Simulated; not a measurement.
## Single-point calculation, with input and output: LaYbCu$_{2}$Sb$_{2}$ (part 1 of 2)

The run: single-point calculation of LaYbCu$_{2}$Sb$_{2}$ (18 atoms in the cell). Method and program: DFT r2SCAN, scalar-relativistic, plane waves, PAW, spin-polarised.

The structure derives from a Materials Project entry. It belongs to a series of runs on one base structure; here: search for the state of the open shells. Figures and captions count atoms from 1; the log counts them from 0 in places.

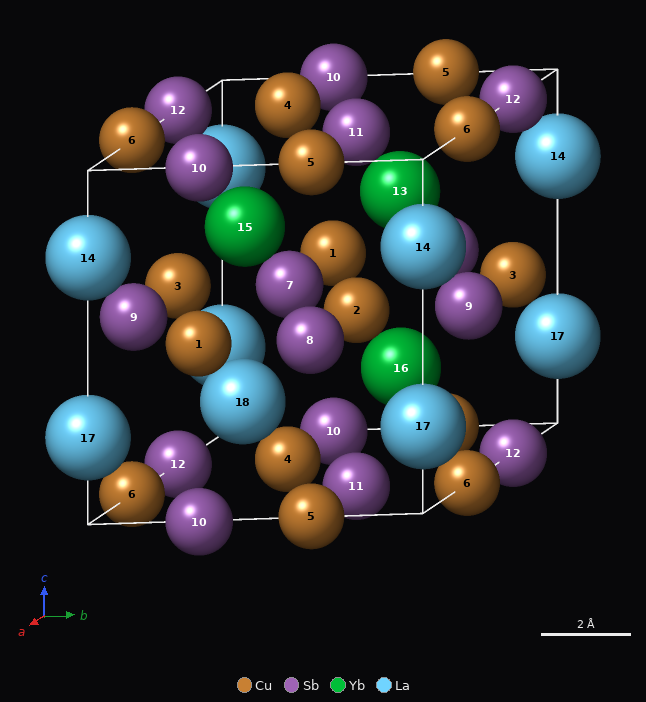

Fig. 1: The structure (spheres-only view of the cell of the calculation, seen at an oblique angle; atoms are numbered from 1 in the order of the input).

**Input file**
```yaml
crystal:
  lattice:
    - [-6.6180171369, 3.8209139811, 0.0]
    - [6.6180171418, 3.8209139727, 0.0]
    - [0.0, 0.0, -8.3859642512]
  atoms:
    - { symbol: Cu, position: [-0.0005483294, 0.3302902787, 0.5007204548] }
    - { symbol: Cu, position: [0.6661763314, 0.6679725251, 0.4993381214] }
    - { symbol: Cu, position: [0.3304122941, 1.71448e-05, 0.5031953225] }
    - { symbol: Cu, position: [0.3309639924, 0.3279649839, 0.0033586592] }
    - { symbol: Cu, position: [0.002169007, 0.6680987302, 0.0027113874] }
    - { symbol: Cu, position: [0.6634643227, -0.0033690201, 0.0001041718] }
    - { symbol: Sb, position: [0.3302104387, 0.3330823904, 0.4965733115] }
    - { symbol: Sb, position: [-0.0029629774, 0.6629250962, 0.4992598363] }
    - { symbol: Sb, position: [0.6723150984, 0.0050368537, 0.5024681587] }
    - { symbol: Sb, position: [0.0041977355, 0.3340245044, 0.9984189221] }
    - { symbol: Sb, position: [0.663301542, 0.6659290001, 1.0013832071] }
    - { symbol: Sb, position: [0.3356565324, 0.0027115588, 1.0005869926] }
    - { symbol: Yb, position: [0.3330129475, 0.6639767126, 0.7505838319], spin: -1.0 }
    - { symbol: La, position: [-0.0015217601, 0.000569272, 0.7534507214] }
    - { symbol: Yb, position: [0.6676026817, 0.335320906, 0.7463015913], spin: 1.0 }
    - { symbol: Yb, position: [0.3287258128, 0.6649971283, 0.2510320616], spin: 1.0 }
    - { symbol: La, position: [0.0057005519, 0.0031802405, 0.2470480144] }
    - { symbol: La, position: [0.6669909651, 0.3287486194, 0.2521649213] }
basis:
  ecutwfc: 500
kpoints:
  mp_grid: { grid: [1, 1, 1], shift: [0.0, 0.0, 0.0] }
hamiltonian:
  xc: r2scan
scf:
  occupations: { method: gaussian, width: 0.05 }
output:
  forces: true
  stress: true
  eigenvalues: true
  populations: true
  hubbard: { sites: [{ species: Yb, l: f }] }
magnetization:
  spin_polarized: true
```

Hardware: 8 threads of Arm Neoverse V1, 24 GiB of memory available, shared host.

Launched with:
```bash
dft run input.yaml --threads 8 --pin off --max-ram 14336MiB --backend cpu --events-out ev --progress --plain --runs-dir out
```

**What the program printed**
```
Warning: where an SCF of this run starts from atoms to list the orders of its open shells, Yb (site 12, from 0) starts with -0.44 μB on its 4f shell and -0.44 μB on its 5d shell, in the place of the -1.00 μB that the deck gives it: its open shells can hold no more by Hund's first rule. To start from spheres of the given moment, type scf.initial_density.shell_occupations: []
Warning: where an SCF of this run starts from atoms to list the orders of its open shells, Yb (sites 14, 15, from 0) starts with 0.44 μB on its 4f shell and 0.44 μB on its 5d shell, in the place of the 1.00 μB that the deck gives it: its open shells can hold no more by Hund's first rule. To start from spheres of the given moment, type scf.initial_density.shell_occupations: []
Yb: projections on atomic orbitals take those of the free atom [Kr 4d10] 4f14 5s2 5p6 5d0 6s2, of charge +0.00 (hamiltonian.pseudopotentials.projection_atoms); the dataset's partial waves leave at most 1.5e-4 of an orbital's norm unspanned inside its sphere
La: projections on atomic orbitals take those of the free atom [Kr 4d10] 4f0 5s2 5p6 5d1 6s2, of charge +0.00 (hamiltonian.pseudopotentials.projection_atoms); the dataset's partial waves leave at most 1.9e-5 of an orbital's norm unspanned inside its sphere
Engine: dft, aarch64-unknown-linux-gnu
Pseudopotentials: kind: paw
Pseudopotential: Cu, paw, valence charge 19, recommended cutoff 500 eV (meta_gga), Cu.paw
Pseudopotential: Sb, paw, valence charge 15, recommended cutoff 500 eV (meta_gga), Sb.paw
Pseudopotential: Yb, paw, valence charge 24, recommended cutoff 500 eV (meta_gga), Yb.paw
Pseudopotential: La, paw, valence charge 11, recommended cutoff 500 eV (meta_gga), La.paw
Functional definition: r2SCAN
  parameter k0 = 0.174
  parameter k1 = 0.065
  parameter a1 = 4.9479
  exchange = r2scan_x(k0 = k0, k1 = k1, a1 = a1)
  correlation = r2scan_c
Crystal: 18 atoms, lattice volume = 424.110 Å³
Basis set: ecut = 500 eV, 10735 PW (Γ), exchange–correlation on 240×240×256 points (64 copies of the dense FFT grid, shifted against one another)
Bands: 188, of which v1, the nominal top of the filled ones, is band 155 counted from 1 (154 counted from 0)
Symmetry: 1 space group operations
Space group: P1 (ITA 1), of the structure as read, at distance tolerance 7.5e-5 Å
Magnetic group: BNS 1.1 (UNI 1), of the structure as read, at distance tolerance 7.5e-5 Å
k-points: 1
Non-local potential: Cu, projectors of the file, l = 0: 3, l = 1: 2, l = 2: 3, l = 3: 1
Non-local potential: Sb, projectors of the file, l = 0: 2, l = 1: 2, l = 2: 2, l = 3: 2
Non-local potential: Yb, projectors of the file, l = 0: 3, l = 1: 2, l = 2: 2, l = 3: 3
Non-local potential: La, projectors of the file, l = 0: 3, l = 1: 2, l = 2: 2, l = 3: 3
PAW form: soft (Blöchl's): semilocal exchange-correlation on the pseudo side does not see the compensation charge
PAW frozen core: Cu, regenerated for the run's functional (the file was generated under x = pbe(κ = 0.804, μ = 0.2195149727645171), c = pbe(β = 0.06672455060314922))
PAW frozen core: Sb, regenerated for the run's functional (the file was generated under x = pbe(κ = 0.804, μ = 0.2195149727645171), c = pbe(β = 0.06672455060314922))
PAW frozen core: Yb, regenerated for the run's functional (the file was generated under x = pbe(κ = 0.804, μ = 0.2195149727645171), c = pbe(β = 0.06672455060314922))
PAW frozen core: La, regenerated for the run's functional (the file was generated under x = pbe(κ = 0.804, μ = 0.2195149727645171), c = pbe(β = 0.06672455060314922))
PAW one-centre angular grid: Cu, 590 points (default); XC on 160 Gauss nodes
PAW one-centre angular grid: Sb, 590 points (default); XC on 160 Gauss nodes
PAW one-centre angular grid: Yb, 2702 points (default); XC on 160 Gauss nodes
PAW one-centre angular grid: La, 974 points (default); XC on 160 Gauss nodes
Initial density: superposition of atomic densities (chi_scale 0.1, normalization cell, long waves kept (reshape's long-wave potential 0.06 eV rms))
Starting moments: Σ|m| = 3 μB on 3 of 18 sites
Initial wavefunctions: pseudopotential atomic-orbital guess
Functional: x = r2scan, c = r2scan; τ floored in thin density (d = 2e-4 eV/Å³)
SCF iter   1: F=—  HF=-139032.655660 eV  |F-HF|=—  |Δ(HF+E_count)|=         —  Δρ=2.12e-1 (↑2.12e-1 ↓2.11e-1)  dr2=9.78e2  dr2_τ=9.85e-1  dr2_m=1.83e-1  M=0.264 μB ∫|m|=1.216 μB  β_m=0.43  ethr=3.10e-3  ⟨swp⟩=6.0  Hψ=1670  notcnv=0
Mixer restart at iter 1: flushing history
preconditioner: auto → Kerker (q_TF=auto, 2.588 Å⁻¹)  [metal: Δε(μ)=0.007 eV  Ē_g=6.707 eV  σ=0.050 eV  W_gap=0.08  n_scr=120 (ndim 8)  ℏωp=24.8 eV  f_vac=0.000  D(μ)=124.20/eV (n_scr^D=2748)]
spin=Collinear: Kerker preconditioning applied to the charge; magnetization (m = ρ↑ − ρ↓) channel mixes plain (no charge-response kernel on spin).
SCF iter   2: F=—  HF=-139034.709655 eV  |F-HF|=—  |Δ(HF+E_count)|=    2.05e0  Δρ=9.32e-2 (↑9.32e-2 ↓9.25e-2)  dr2=8.96e1  dr2_τ=1.39e0  dr2_m=5.59e-2  M=0.399 μB ∫|m|=1.207 μB  β_m=0.68  ethr=3.10e-3  ⟨swp⟩=6.0  Hψ=1287  notcnv=0  defer=40  κ⁻¹=1.0e0(r=1)
SCF iter   3: F=—  HF=-139007.459827 eV  |F-HF|=—  |Δ(HF+E_count)|=    2.72e1  Δρ=3.33e-2 (↑3.33e-2 ↓3.24e-2)  dr2=2.09e1  dr2_τ=6.13e-2  dr2_m=1.03e-2  M=0.750 μB ∫|m|=1.550 μB  β_m=0.41  ethr=3.10e-3  ⟨swp⟩=4.0  Hψ=914  notcnv=0  defer=48  κ⁻¹=8.4e-3(r=2)
SCF iter   4: F=—  HF=-139005.017381 eV  |F-HF|=—  |Δ(HF+E_count)|=    2.44e0  Δρ=1.92e-2 (↑1.92e-2 ↓1.85e-2)  dr2=1.10e1  dr2_τ=9.95e-3  dr2_m=9.76e-3  M=1.006 μB ∫|m|=1.810 μB  β_m=0.64  ethr=3.10e-3  ⟨swp⟩=3.0  Hψ=764  notcnv=0  defer=48  κ⁻¹=2.9e-4(r=3)
SCF iter   5: F=—  HF=-139002.679548 eV  |F-HF|=—  |Δ(HF+E_count)|=    2.34e0  Δρ=1.40e-2 (↑1.18e-2 ↓1.40e-2)  dr2=4.33e0  dr2_τ=1.86e-2  dr2_m=2.38e-2  M=1.025 μB ∫|m|=2.049 μB  β_m=1.00  ethr=3.10e-3  ⟨swp⟩=5.0  Hψ=754  notcnv=0  defer=46  κ⁻¹=1.4e-4(r=4)
SCF iter   6: F=—  HF=-139002.821325 eV  |F-HF|=—  |Δ(HF+E_count)|=   1.42e-1  Δρ=1.86e-2 (↑1.73e-2 ↓1.86e-2)  dr2=9.83e0  dr2_τ=1.46e-2  dr2_m=2.67e-2  M=1.001 μB ∫|m|=2.033 μB  β_m=1.00  ethr=1.40e-3  ⟨swp⟩=4.0  Hψ=792  notcnv=0  defer=46  κ⁻¹=7.1e-5(r=5)
SCF iter   7: F=—  HF=-139002.620222 eV  |F-HF|=—  |Δ(HF+E_count)|=   2.01e-1  Δρ=1.28e-2 (↑1.21e-2 ↓1.28e-2)  dr2=4.67e0  dr2_τ=9.18e-3  dr2_m=1.66e-2  M=1.007 μB ∫|m|=2.050 μB  β_m=1.00  ethr=1.40e-3  ⟨swp⟩=3.5  Hψ=414  notcnv=0  defer=46  κ⁻¹=1.4e-5(r=6)
SCF iter   8: F=—  HF=-139002.498131 eV  |F-HF|=—  |Δ(HF+E_count)|=   1.22e-1  Δρ=4.48e-3 (↑4.48e-3 ↓4.46e-3)  dr2=2.66e-1  dr2_τ=1.13e-3  dr2_m=8.17e-3  M=1.000 μB ∫|m|=1.859 μB  β_m=0.31  ethr=1.40e-3  ⟨swp⟩=6.5  Hψ=705  notcnv=0  defer=46  κ⁻¹=3.7e-6(r=7)
SCF iter   9: F=—  HF=-139002.839602 eV  |F-HF|=—  |Δ(HF+E_count)|=   3.41e-1  Δρ=4.93e-3 (↑4.93e-3 ↓4.83e-3)  dr2=5.19e-1  dr2_τ=1.03e-3  dr2_m=1.77e-2  M=1.000 μB ∫|m|=1.711 μB  β_m=1.00  ethr=8.62e-5  ⟨swp⟩=4.0  Hψ=770  notcnv=0  defer=54  κ⁻¹=3.5e-6(r=8)
SCF iter  10: F=—  HF=-139002.972555 eV  |F-HF|=—  |Δ(HF+E_count)|=   1.33e-1  Δρ=3.71e-3 (↑3.54e-3 ↓3.71e-3)  dr2=3.61e-1  dr2_τ=4.80e-4  dr2_m=2.34e-3  M=1.000 μB ∫|m|=1.567 μB  β_m=1.00  ethr=8.62e-5  ⟨swp⟩=4.0  Hψ=655  notcnv=0  defer=54  κ⁻¹=1.0e-4(r=8)
SCF iter  11: F=—  HF=-139003.031993 eV  |F-HF|=—  |Δ(HF+E_count)|=   5.94e-2  Δρ=2.71e-3 (↑2.66e-3 ↓2.71e-3)  dr2=1.90e-1  dr2_τ=2.18e-4  dr2_m=8.42e-4  M=1.000 μB ∫|m|=1.464 μB  β_m=1.00  ethr=8.62e-5  ⟨swp⟩=3.0  Hψ=678  notcnv=0  defer=54  κ⁻¹=1.6e-4(r=8)
SCF iter  12: F=—  HF=-139003.046245 eV  |F-HF|=—  |Δ(HF+E_count)|=   1.43e-2  Δρ=1.21e-3 (↑1.21e-3 ↓1.09e-3)  dr2=3.11e-2  dr2_τ=1.41e-4  dr2_m=2.03e-4  M=1.000 μB ∫|m|=1.358 μB  β_m=1.00  ethr=6.16e-5  ⟨swp⟩=4.0  Hψ=668  notcnv=0  defer=54  κ⁻¹=3.6e-5(r=8)
SCF iter  13: F=—  HF=-139003.065264 eV  |F-HF|=—  |Δ(HF+E_count)|=   1.90e-2  Δρ=9.61e-4 (↑8.73e-4 ↓9.61e-4)  dr2=2.85e-2  dr2_τ=7.41e-5  dr2_m=1.65e-4  M=1.000 μB ∫|m|=1.317 μB  β_m=1.00  ethr=1.01e-5  ⟨swp⟩=2.5  Hψ=779  notcnv=0  defer=54  κ⁻¹=8.1e-5(r=8)
SCF iter  14: F=—  HF=-139003.065891 eV  |F-HF|=—  |Δ(HF+E_count)|=   6.27e-4  Δρ=7.77e-4 (↑7.77e-4 ↓6.12e-4)  dr2=1.38e-2  dr2_τ=2.50e-5  dr2_m=3.09e-4  M=1.000 μB ∫|m|=1.323 μB  β_m=1.00  ethr=9.22e-6  ⟨swp⟩=3.0  Hψ=648  notcnv=0  defer=54  κ⁻¹=8.0e-5(r=8)
SCF iter  15: F=—  HF=-139003.066755 eV  |F-HF|=—  |Δ(HF+E_count)|=   8.64e-4  Δρ=5.25e-4 (↑5.25e-4 ↓5.04e-4)  dr2=9.08e-3  dr2_τ=2.09e-5  dr2_m=5.94e-5  M=1.000 μB ∫|m|=1.334 μB  β_m=1.00  ethr=4.47e-6  ⟨swp⟩=2.0  Hψ=659  notcnv=0  defer=54  κ⁻¹=9.6e-5(r=8)
SCF iter  16: F=—  HF=-139003.066502 eV  |F-HF|=—  |Δ(HF+E_count)|=   2.53e-4  Δρ=3.99e-4 (↑3.99e-4 ↓3.73e-4)  dr2=5.42e-3  dr2_τ=9.57e-6  dr2_m=4.77e-5  M=1.000 μB ∫|m|=1.332 μB  β_m=1.00  ethr=2.94e-6  ⟨swp⟩=2.0  Hψ=672  notcnv=0  defer=54  κ⁻¹=5.8e-4(r=8)
SCF iter  17: F=—  HF=-139003.066363 eV  |F-HF|=—  |Δ(HF+E_count)|=   1.39e-4  Δρ=2.44e-4 (↑2.40e-4 ↓2.44e-4)  dr2=1.53e-3  dr2_τ=3.87e-6  dr2_m=4.35e-5  M=1.000 μB ∫|m|=1.331 μB  β_m=1.00  ethr=1.75e-6  ⟨swp⟩=2.0  Hψ=644  notcnv=0  defer=54  κ⁻¹=5.1e-4(r=8)
SCF iter  18: F=—  HF=-139003.066517 eV  |F-HF|=—  |Δ(HF+E_count)|=   1.54e-4  Δρ=1.47e-4 (↑1.47e-4 ↓1.44e-4)  dr2=4.79e-4  dr2_τ=3.32e-6  dr2_m=8.40e-6  M=1.000 μB ∫|m|=1.336 μB  β_m=1.00  ethr=4.94e-7  ⟨swp⟩=2.5  Hψ=635  notcnv=0  defer=54  κ⁻¹=2.0e-4(r=8)
SCF iter  19: F=—  HF=-139003.066558 eV  |F-HF|=—  |Δ(HF+E_count)|=   4.11e-5  Δρ=1.66e-4 (↑1.66e-4 ↓9.18e-5)  dr2=3.17e-4  dr2_τ=2.08e-6  dr2_m=3.28e-5  M=1.000 μB ∫|m|=1.341 μB  β_m=1.00  ethr=1.55e-7  ⟨swp⟩=2.0  Hψ=717  notcnv=0  defer=54  κ⁻¹=1.6e-4(r=8)
SCF iter  20: F=—  HF=-139003.066645 eV  |F-HF|=—  |Δ(HF+E_count)|=   8.67e-5  Δρ=6.27e-5 (↑6.27e-5 ↓4.75e-5)  dr2=5.96e-5  dr2_τ=2.36e-7  dr2_m=1.87e-6  M=1.000 μB ∫|m|=1.341 μB  β_m=1.00  ethr=1.02e-7  ⟨swp⟩=3.0  Hψ=670  notcnv=0  defer=54  κ⁻¹=1.9e-4(r=8)
SCF iter  21: F=—  HF=-139003.066660 eV  |F-HF|=—  |Δ(HF+E_count)|=   1.51e-5  Δρ=3.85e-5 (↑3.85e-5 ↓3.02e-5)  dr2=2.95e-5  dr2_τ=1.04e-7  dr2_m=4.27e-7  M=1.000 μB ∫|m|=1.339 μB  β_m=1.00  ethr=1.93e-8  ⟨swp⟩=2.0  Hψ=637  notcnv=0  defer=54  κ⁻¹=1.5e-4(r=8)
SCF iter  22: F=—  HF=-139003.066673 eV  |F-HF|=—  |Δ(HF+E_count)|=   1.34e-5  Δρ=2.48e-5 (↑2.48e-5 ↓1.73e-5)  dr2=1.08e-5  dr2_τ=4.15e-8  dr2_m=2.24e-7  M=1.000 μB ∫|m|=1.338 μB  β_m=1.00  ethr=9.53e-9  ⟨swp⟩=2.0  Hψ=660  notcnv=0  defer=54  κ⁻¹=1.3e-3(r=8)
SCF iter  23: F=—  HF=-139003.066676 eV  |F-HF|=—  |Δ(HF+E_count)|=   2.86e-6  Δρ=2.50e-5 (↑2.50e-5 ↓1.57e-5)  dr2=8.13e-6  dr2_τ=1.80e-8  dr2_m=1.96e-7  M=1.000 μB ∫|m|=1.337 μB  β_m=1.00  ethr=3.51e-9  ⟨swp⟩=2.0  Hψ=661  notcnv=0  defer=54  κ⁻¹=2.9e-4(r=8)
SCF iter  24: F=—  HF=-139003.066680 eV  |F-HF|=—  |Δ(HF+E_count)|=   4.28e-6  Δρ=2.22e-5 (↑2.22e-5 ↓1.45e-5)  dr2=6.93e-6  dr2_τ=1.25e-8  dr2_m=1.34e-7  M=1.000 μB ∫|m|=1.337 μB  β_m=1.00  ethr=2.63e-9  ⟨swp⟩=2.0  Hψ=656  notcnv=0  defer=54  κ⁻¹=5.2e-5(r=8)
SCF iter  25: F=—  HF=-139003.066687 eV  |F-HF|=—  |Δ(HF+E_count)|=   6.34e-6  Δρ=1.56e-5 (↑1.56e-5 ↓1.10e-5)  dr2=4.03e-6  dr2_τ=1.03e-8  dr2_m=9.69e-8  M=1.000 μB ∫|m|=1.338 μB  β_m=1.00  ethr=2.24e-9  ⟨swp⟩=2.0  Hψ=638  notcnv=0  defer=54  κ⁻¹=5.0e-5(r=8)
SCF iter  26: F=—  HF=-139003.066689 eV  |F-HF|=—  |Δ(HF+E_count)|=   2.36e-6  Δρ=1.31e-5 (↑1.31e-5 ↓1.06e-5)  dr2=2.79e-6  dr2_τ=9.52e-9  dr2_m=3.58e-8  M=1.000 μB ∫|m|=1.337 μB  β_m=1.00  ethr=1.31e-9  ⟨swp⟩=2.5  Hψ=637  notcnv=0  defer=54  κ⁻¹=3.1e-4(r=8)
SCF iter  27: F=—  HF=-139003.066691 eV  |F-HF|=—  |Δ(HF+E_count)|=   1.58e-6  Δρ=8.80e-6 (↑8.80e-6 ↓8.32e-6)  dr2=1.55e-6  dr2_τ=6.22e-9  dr2_m=1.03e-8  M=1.000 μB ∫|m|=1.337 μB  β_m=1.00  ethr=9.03e-10  ⟨swp⟩=2.0  Hψ=634  notcnv=0  defer=54  κ⁻¹=1.6e-4(r=8)
SCF iter  28: F=—  HF=-139003.066691 eV  |F-HF|=—  |Δ(HF+E_count)|=   4.81e-7  Δρ=7.02e-6 (↑7.02e-6 ↓6.86e-6)  dr2=8.68e-7  dr2_τ=2.07e-9  dr2_m=2.52e-9  M=1.000 μB ∫|m|=1.337 μB  β_m=1.00  ethr=5.02e-10  ⟨swp⟩=2.0  Hψ=659  notcnv=0  defer=54  κ⁻¹=2.3e-3(r=8)
SCF iter  29: F=—  HF=-139003.066691 eV  |F-HF|=—  |Δ(HF+E_count)|=   2.87e-7  Δρ=3.35e-6 (↑3.35e-6 ↓3.01e-6)  dr2=3.09e-7  dr2_τ=1.57e-9  dr2_m=4.91e-9  M=1.000 μB ∫|m|=1.337 μB  β_m=1.00  ethr=2.81e-10  ⟨swp⟩=2.5  Hψ=704  notcnv=0  defer=54  κ⁻¹=4.2e-3(r=8)
SCF iter  30: F=—  HF=-139003.066692 eV  |F-HF|=—  |Δ(HF+E_count)|=   6.34e-8  Δρ=2.14e-6 (↑2.05e-6 ↓2.14e-6)  dr2=1.35e-7  dr2_τ=5.75e-10  dr2_m=2.13e-9  M=1.000 μB ∫|m|=1.337 μB  β_m=1.00  ethr=1.00e-10  ⟨swp⟩=2.0  Hψ=660  notcnv=0  defer=54  κ⁻¹=4.1e-3(r=8)
SCF iter  31: F=—  HF=-139003.066692 eV  |F-HF|=—  |Δ(HF+E_count)|=   3.88e-8  Δρ=1.12e-6 (↑1.12e-6 ↓1.02e-6)  dr2=3.15e-8  dr2_τ=1.52e-10  dr2_m=4.55e-10  M=1.000 μB ∫|m|=1.337 μB  β_m=1.00  ethr=4.36e-11  ⟨swp⟩=2.0  Hψ=659  notcnv=0  defer=54  κ⁻¹=1.6e-3(r=8)
SCF iter  32: F=-139003.066692 eV  HF=-139003.066692 eV  |F-HF|=5.89e-8  |Δ(HF+E_count)|=   1.75e-8  Δρ=1.52e-6 (↑1.52e-6 ↓1.45e-6)  dr2=6.39e-8  dr2_τ=5.81e-11  dr2_m=1.92e-10  M=1.000 μB ∫|m|=1.337 μB  ethr=1.02e-11  ⟨swp⟩=13.5  Hψ=2720  notcnv=0
SCF 1 converged in 32 iterations: F = -139003.066692 eV  dr2 = 6.39e-8
  greatest PAW one-centre occupation: 1.000 electrons in one spin orbital (limit 2), on the Cu atom at site 4 (counted from 0), in its partial waves of l = 0
```

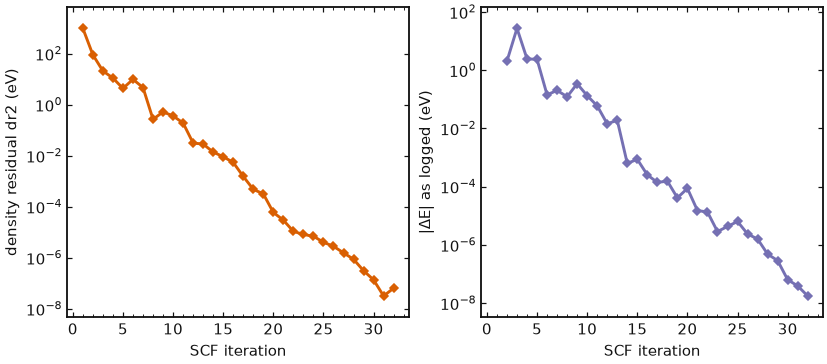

Fig. 2: Convergence of the self-consistent field: density residual dr2 and size of the energy change against the SCF iteration. The residual falls unevenly and jumps up by a factor of two or more 2 times on the way down.

The r2SCAN single point behind this (18 atoms in its input) took 39 s (wall time) on 8 threads of Arm Neoverse V1. The machine was shared, and the program was a development build.
